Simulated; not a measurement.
# Run report: In9Sb10H26 (charge +1), geometry relaxation (part 1 of 2)

The run: geometry relaxation of In9Sb10H26 (In9Sb10 wurtzite ring sphere), charge +1. Method and program: RKS r2SCAN-D4/def2-SVP.

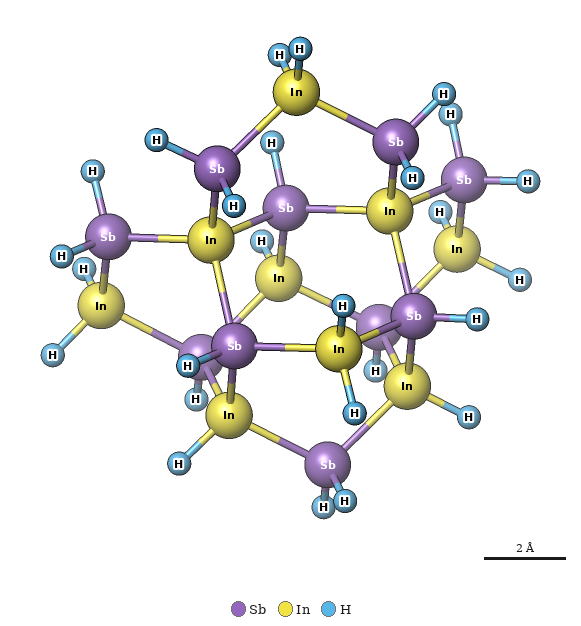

Figure 1. The structure as given in the input (ball-and-stick view, seen at a tilt). Sticks mark near contacts. Bond lengths as drawn: H–In 1.72 to 1.76 Å, H–Sb 1.69 to 1.78 Å and In–Sb 2.76 to 2.83 Å.

### Input file
```yaml
crystal:
  periodic: [false, false, false]
  atoms:
    - {symbol: Sb, position_ang: [0.769200, -4.837500, -0.411200]}
    - {symbol: In, position_ang: [0.744500, -4.836200, 2.396500]}
    - {symbol: Sb, position_ang: [0.756000, -2.195600, -4.151900]}
    - {symbol: In, position_ang: [-1.522600, -0.881200, -5.084500]}
    - {symbol: In, position_ang: [0.753000, -2.206800, -1.358700]}
    - {symbol: Sb, position_ang: [-1.518000, -0.881000, -0.420500]}
    - {symbol: Sb, position_ang: [0.752300, -2.208200, 3.325200]}
    - {symbol: In, position_ang: [-1.531100, -0.862200, 2.404900]}
    - {symbol: Sb, position_ang: [-1.567700, 1.735500, -4.160000]}
    - {symbol: In, position_ang: [-1.533300, 1.767000, -1.348200]}
    - {symbol: Sb, position_ang: [-3.786200, 3.069900, -0.421800]}
    - {symbol: Sb, position_ang: [-1.496300, 1.773500, 3.335000]}
    - {symbol: In, position_ang: [-3.825700, 3.061800, 2.392300]}
    - {symbol: Sb, position_ang: [3.056700, -0.900000, -0.426400]}
    - {symbol: In, position_ang: [3.054000, -0.895800, 2.388300]}
    - {symbol: In, position_ang: [3.056500, 1.764400, -1.359000]}
    - {symbol: Sb, position_ang: [0.772900, 3.099900, -0.411300]}
    - {symbol: Sb, position_ang: [3.042800, 1.774800, 3.317600]}
    - {symbol: In, position_ang: [0.777200, 3.070500, 2.403500]}
    - {symbol: H, position_ang: [-0.640600, -5.679300, -0.994200]}
    - {symbol: H, position_ang: [2.169200, -5.656500, -1.004200]}
    - {symbol: H, position_ang: [-0.673300, -5.667000, 2.962800]}
    - {symbol: H, position_ang: [2.188300, -5.658600, 2.945100]}
    - {symbol: H, position_ang: [0.767900, -3.807600, -4.735200]}
    - {symbol: H, position_ang: [2.156300, -1.382200, -4.726900]}
    - {symbol: H, position_ang: [-2.934300, -1.707000, -4.534900]}
    - {symbol: H, position_ang: [-1.528600, -0.888300, -6.821000]}
    - {symbol: H, position_ang: [-2.928500, -1.716900, -1.007400]}
    - {symbol: H, position_ang: [0.777300, -2.194100, 5.035500]}
    - {symbol: H, position_ang: [-2.947700, -1.695200, 2.976800]}
    - {symbol: H, position_ang: [-2.918200, 2.578500, -4.732100]}
    - {symbol: H, position_ang: [-0.126500, 2.590500, -4.764500]}
    - {symbol: H, position_ang: [-5.224500, 2.276200, -1.010900]}
    - {symbol: H, position_ang: [-3.813000, 4.698400, -0.976500]}
    - {symbol: H, position_ang: [-1.528900, 1.773900, 5.063400]}
    - {symbol: H, position_ang: [-5.233000, 2.253200, 2.947100]}
    - {symbol: H, position_ang: [-3.791700, 4.725400, 2.959500]}
    - {symbol: H, position_ang: [4.461600, -1.695300, -0.976700]}
    - {symbol: H, position_ang: [4.476300, -1.701600, 2.959100]}
    - {symbol: H, position_ang: [3.062100, 1.748300, -3.081500]}
    - {symbol: H, position_ang: [4.498600, 2.561200, -0.808400]}
    - {symbol: H, position_ang: [0.773300, 4.746400, -1.004500]}
    - {symbol: H, position_ang: [3.036300, 1.772700, 5.032500]}
    - {symbol: H, position_ang: [4.451800, 2.569400, 2.759700]}
    - {symbol: H, position_ang: [0.758000, 4.731200, 2.967100]}
basis:
  gaussian: {orbitals: def2-SVP, fitting: {mean_field: def2-universal-jkfit}}
total_charge: 1
hamiltonian: {xc: r2scan, dispersion: d4}
scf: {lower_state_search: "off"}
output: {orbitals: {seedname: orbitals}}
relax: {f_tol: 0.03, max_steps: 70}
```

Run on 4 CPU threads and a GPU, shared host.

Run as:
```bash
dft run in.yaml --threads 4 --pin off --events-out ev --progress --plain --max-ram 41984MiB --backend cuda --devices 0, --max-vram 37GiB
```

### Log
```
Functional definition: r2SCAN
  name "r2SCAN"
  cite "Furness, Kaplan, Ning, Perdew & Sun, J. Phys. Chem. Lett. 11, 8208 (2020) doi:10.1021/acs.jpclett.0c02405"
  cite "Furness, Kaplan, Ning, Perdew & Sun, J. Phys. Chem. Lett. 11, 9248 (2020) doi:10.1021/acs.jpclett.0c03077"
  parent r2scan
  parameter k0 = 0.174
  parameter k1 = 0.065
  parameter a1 = 4.9479
  exchange = r2scan_x(k0 = k0, k1 = k1, a1 = a1)
  correlation = r2scan_c
these checks for a lower state are left out or cut short: stability, starts, cluster_reference, orbital_swaps, neighbouring_geometries, increment
4610 factors; integrals over basis functions are off by at most 3.6e-1 eV
mean field evaluation 1: about -112402.5609 eV, gradient 3.5e1 eV
mean field evaluation 2: about -112400.9660 eV, gradient 3.9e1 eV
mean field evaluation 4: about -112407.0034 eV, gradient 5.0e0 eV
mean field evaluation 8: about -112407.1280 eV, gradient 4.3e-1 eV
mean field evaluation 16: about -112407.1287 eV, gradient 2.5e-4 eV
mean field -112407.12866074 eV, -4130.8857859938 hartree, gradient 7.1e-6 eV, S^2 0.000000; 0 other end points of the search recorded, 0 dependent functions left out
the calculation of the forces begins
reference -112407.12870426 eV, -4130.8857875932 hartree; 222, 222 occupied and 402, 402 virtual orbitals, 4610 factors
relax step   1: F+E_penalty+E_count = -112408.06732619 eV  Δ(F+E_penalty+E_count) = +0.000e0 eV  max|allowed force component| = 1.303e0 eV/Å  Δτ_max = 0.0000 Å  (18 SCF iters, accepted)
these checks for a lower state are left out or cut short: stability, starts, cluster_reference, orbital_swaps, neighbouring_geometries, increment
4610 factors; integrals over basis functions are off by at most 3.5e-1 eV
mean field -112408.80334321 eV, -4130.9473294395 hartree, gradient 1.3e-6 eV, S^2 0.000000; 0 other end points of the search recorded, 0 dependent functions left out
[... from here on the field's lines of each further geometry are left out, up to the last ...]
relax step   2: F+E_penalty+E_count = -112409.73608317 eV  Δ(F+E_penalty+E_count) = -1.669e0 eV  max|allowed force component| = 6.765e-1 eV/Å  Δτ_max = 0.1919 Å  (25 SCF iters, accepted)
relax step   3: F+E_penalty+E_count = -112410.33656764 eV  Δ(F+E_penalty+E_count) = -6.005e-1 eV  max|allowed force component| = 2.389e-1 eV/Å  Δτ_max = 0.1901 Å  (20 SCF iters, accepted)
relax step   4: F+E_penalty+E_count = -112410.41590485 eV  Δ(F+E_penalty+E_count) = -7.934e-2 eV  max|allowed force component| = 9.032e-2 eV/Å  Δτ_max = 0.1242 Å  (19 SCF iters, accepted)
relax step   5: F+E_penalty+E_count = -112410.45501814 eV  Δ(F+E_penalty+E_count) = -3.911e-2 eV  max|allowed force component| = 6.058e-2 eV/Å  Δτ_max = 0.2000 Å  (18 SCF iters, accepted)
relax step   6: F+E_penalty+E_count = -112410.46298621 eV  Δ(F+E_penalty+E_count) = -7.968e-3 eV  max|allowed force component| = 6.077e-2 eV/Å  Δτ_max = 0.1237 Å  (19 SCF iters, accepted)
relax step   7: F+E_penalty+E_count = -112410.46802291 eV  Δ(F+E_penalty+E_count) = -5.037e-3 eV  max|allowed force component| = 4.113e-2 eV/Å  Δτ_max = 0.0791 Å  (18 SCF iters, accepted)
relax step   8: F+E_penalty+E_count = -112410.47317419 eV  Δ(F+E_penalty+E_count) = -5.151e-3 eV  max|allowed force component| = 4.095e-2 eV/Å  Δτ_max = 0.1556 Å  (19 SCF iters, accepted)
relax step   9: F+E_penalty+E_count = -112410.47746900 eV  Δ(F+E_penalty+E_count) = -4.295e-3 eV  max|allowed force component| = 7.273e-2 eV/Å  Δτ_max = 0.1245 Å  (19 SCF iters, accepted)
relax step  10: F+E_penalty+E_count = -112410.48010692 eV  Δ(F+E_penalty+E_count) = -2.638e-3 eV  max|allowed force component| = 8.516e-2 eV/Å  Δτ_max = 0.0769 Å  (19 SCF iters, accepted)
relax step  11: F+E_penalty+E_count = -112410.48260829 eV  Δ(F+E_penalty+E_count) = -2.501e-3 eV  max|allowed force component| = 6.935e-2 eV/Å  Δτ_max = 0.0865 Å  (18 SCF iters, accepted)
relax step  12: F+E_penalty+E_count = -112410.48614063 eV  Δ(F+E_penalty+E_count) = -3.532e-3 eV  max|allowed force component| = 5.113e-2 eV/Å  Δτ_max = 0.1504 Å  (19 SCF iters, accepted)
relax step  13: F+E_penalty+E_count = -112410.49052533 eV  Δ(F+E_penalty+E_count) = -4.385e-3 eV  max|allowed force component| = 1.012e-1 eV/Å  Δτ_max = 0.1944 Å  (19 SCF iters, accepted)
relax step  14: F+E_penalty+E_count = -112410.49177682 eV  Δ(F+E_penalty+E_count) = -1.251e-3 eV  max|allowed force component| = 2.031e-1 eV/Å  Δτ_max = 0.1839 Å  (19 SCF iters, accepted)
relax step  15: F+E_penalty+E_count = -112410.49705530 eV  Δ(F+E_penalty+E_count) = -5.278e-3 eV  max|allowed force component| = 1.618e-1 eV/Å  Δτ_max = 0.0316 Å  (19 SCF iters, accepted)
relax step  16: F+E_penalty+E_count = -112410.50669070 eV  Δ(F+E_penalty+E_count) = -9.635e-3 eV  max|allowed force component| = 2.059e-2 eV/Å  Δτ_max = 0.1014 Å  (19 SCF iters, accepted)
relax step  17: F+E_penalty+E_count = -112410.50899070 eV  Δ(F+E_penalty+E_count) = -2.300e-3 eV  max|allowed force component| = 4.367e-2 eV/Å  Δτ_max = 0.1164 Å  (19 SCF iters, accepted)
relax step  18: F+E_penalty+E_count = -112410.50956780 eV  Δ(F+E_penalty+E_count) = -5.771e-4 eV  max|allowed force component| = 1.159e-1 eV/Å  Δτ_max = 0.1159 Å  (19 SCF iters, accepted)
relax step  19: F+E_penalty+E_count = -112410.51142948 eV  Δ(F+E_penalty+E_count) = -1.862e-3 eV  max|allowed force component| = 5.777e-2 eV/Å  Δτ_max = 0.0282 Å  (15 SCF iters, accepted)
relax step  20: F+E_penalty+E_count = -112410.51328856 eV  Δ(F+E_penalty+E_count) = -1.859e-3 eV  max|allowed force component| = 7.896e-3 eV/Å  Δτ_max = 0.0611 Å  (19 SCF iters, accepted)
relax step  21: F+E_penalty+E_count = -112410.51557807 eV  Δ(F+E_penalty+E_count) = -2.290e-3 eV  max|allowed force component| = 6.109e-2 eV/Å  Δτ_max = 0.1963 Å  (19 SCF iters, accepted)
relax step  22: F+E_penalty+E_count = -112410.51569643 eV  Δ(F+E_penalty+E_count) = -1.184e-4 eV  max|allowed force component| = 9.019e-2 eV/Å  Δτ_max = 0.1093 Å  (19 SCF iters, accepted)
relax step  23: F+E_penalty+E_count = -112410.51697501 eV  Δ(F+E_penalty+E_count) = -1.279e-3 eV  max|allowed force component| = 9.910e-2 eV/Å  Δτ_max = 0.0737 Å  (19 SCF iters, accepted)
relax step  24: F+E_penalty+E_count = -112410.51795606 eV  Δ(F+E_penalty+E_count) = -9.810e-4 eV  max|allowed force component| = 5.803e-2 eV/Å  Δτ_max = 0.0126 Å  (15 SCF iters, accepted)
the calculation of the forces begins
reference -112409.59233012 eV, -4130.9763241736 hartree; 222, 222 occupied and 402, 402 virtual orbitals, 4610 factors
relax step  25: F+E_penalty+E_count = -112410.51878450 eV  Δ(F+E_penalty+E_count) = -8.284e-4 eV  max|allowed force component| = 4.364e-3 eV/Å  Δτ_max = 0.0272 Å  (20 SCF iters, accepted)
these checks for a lower state are left out or cut short: stability, starts, cluster_reference, orbital_swaps, neighbouring_geometries, increment
4610 factors; integrals over basis functions are off by at most 3.5e-1 eV
mean field evaluation 192: about -112409.5932 eV, gradient 1.3e-5 eV
mean field -112409.59315960 eV, -4130.9763546566 hartree, gradient 1.1e-6 eV, S^2 0.000000; 0 other end points of the search recorded, 0 dependent functions left out
the calculation of the forces begins
reference -112409.59320448 eV, -4130.9763563056 hartree; 222, 222 occupied and 402, 402 virtual orbitals, 4610 factors
relax step  26: F+E_penalty+E_count = -112410.51956290 eV  Δ(F+E_penalty+E_count) = -7.784e-4 eV  max|allowed force component| = 1.462e-2 eV/Å  Δτ_max = 0.1012 Å  (20 SCF iters, accepted)
```

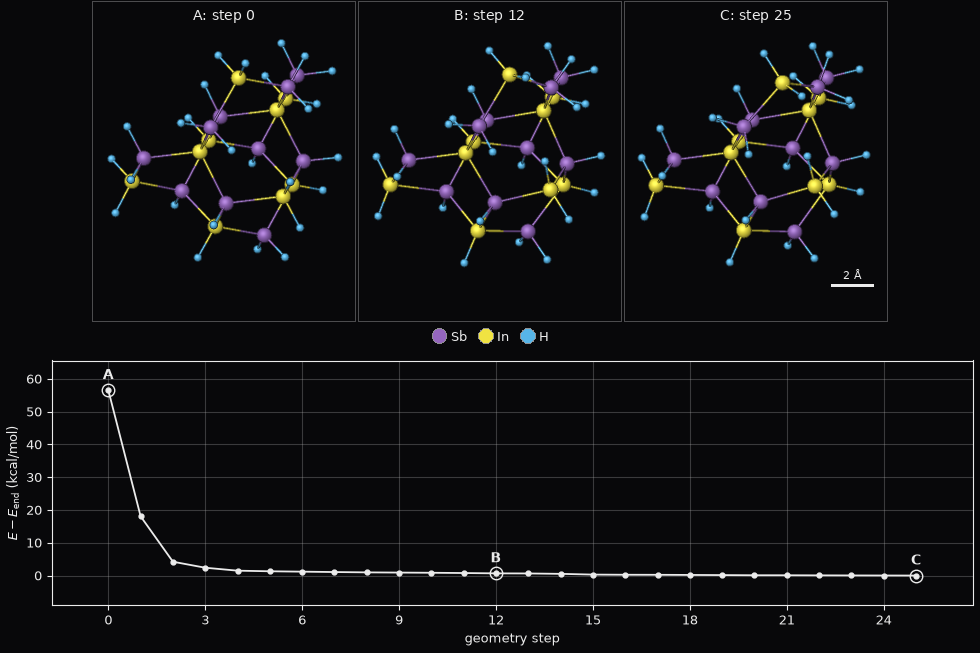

Figure 2. Frames of the relaxation (ball-and-stick view, seen at a tilt) above the curves, on which the letters mark them (the first geometry is step 0 here and step 1 in the log).

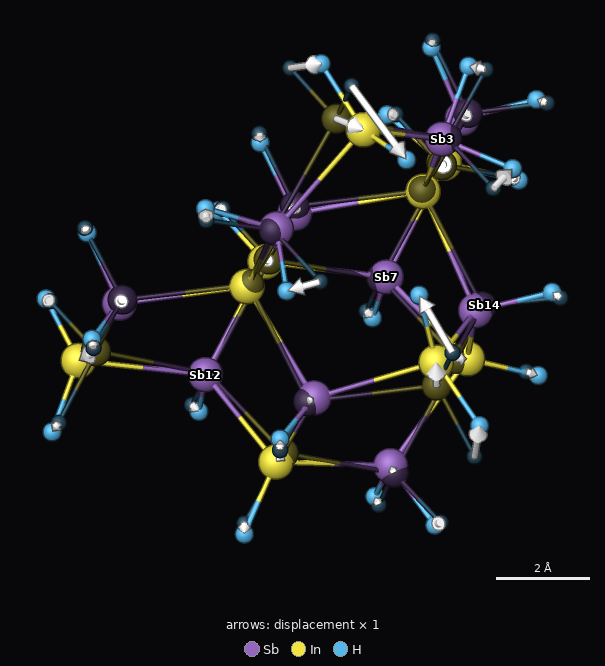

Figure 3. Start (faint) and end (solid) with the displacements as white arrows, at true length (ball-and-stick view, seen at a tilt). The two geometries are laid on each other by the best rigid fit. H27 moves most after the best rigid fit: 2.11 Å. By element the largest moves are H 2.11 Å, In 1.18 Å, Sb 0.34 Å. Among the contacts that change: Sb11–In13 2.814 → 2.979 Å, In4–Sb9 2.776 → 2.935 Å, Sb3–In4 2.791 → 2.935 Å, In2–Sb7 2.787 → 2.900 Å. Among the angles that change: H26–In4–H27 108.3° → 137.2°, H22–In2–H23 110.3° → 135.0°, H36–In13–H37 111.0° → 135.0°. After 25 geometry steps the energy has fallen by 56.5 kcal/mol. The largest force component goes from 1.3 to 0.015 eV/Å. (Atoms are counted from 1 in the order of the input.)

```
Total energy: -112410.51960777 eV, -4131.0104009987 hartree
Atom 0 at     0.706034    -4.817874    -0.081753 Å, force    -0.000084    -0.001804    -0.001373 eV/Å
Atom 1 at     0.760084    -5.138912     2.879582 Å, force     0.002117     0.003264    -0.000040 eV/Å
Atom 2 at     0.653930    -2.154766    -4.107706 Å, force     0.002608    -0.005123    -0.014618 eV/Å
Atom 3 at    -0.883160    -0.510527    -5.991116 Å, force     0.012552     0.007185     0.008210 eV/Å
Atom 4 at     0.765522    -2.242564    -1.259323 Å, force     0.000129     0.000522     0.001827 eV/Å
Atom 5 at    -1.451588    -0.838434    -0.188000 Å, force    -0.003512    -0.000152    -0.002390 eV/Å
Atom 6 at     0.848008    -2.268397     3.281202 Å, force    -0.003741    -0.003141     0.001098 eV/Å
Atom 7 at    -1.581220    -0.912561     2.698232 Å, force     0.004070     0.002213     0.001751 eV/Å
Atom 8 at    -1.533691     1.644305    -4.108284 Å, force    -0.002365     0.004182    -0.013446 eV/Å
Atom 9 at    -1.557960     1.783701    -1.260023 Å, force     0.002964    -0.001740     0.002315 eV/Å
Atom 10 at    -3.817951     3.020050    -0.083517 Å, force    -0.003228     0.002254    -0.000369 eV/Å
Atom 11 at    -1.539339     1.869269     3.280128 Å, force    -0.004068    -0.000278     0.001453 eV/Å
```

Cost: the r2SCAN-D4/def2-SVP relaxation behind this (45 atoms in its input) needed 2.4 min of wall time on one NVIDIA H100 GPU, with 4 threads of AMD EPYC 7R13. The machine and GPU were shared with other jobs. The program was a development build.
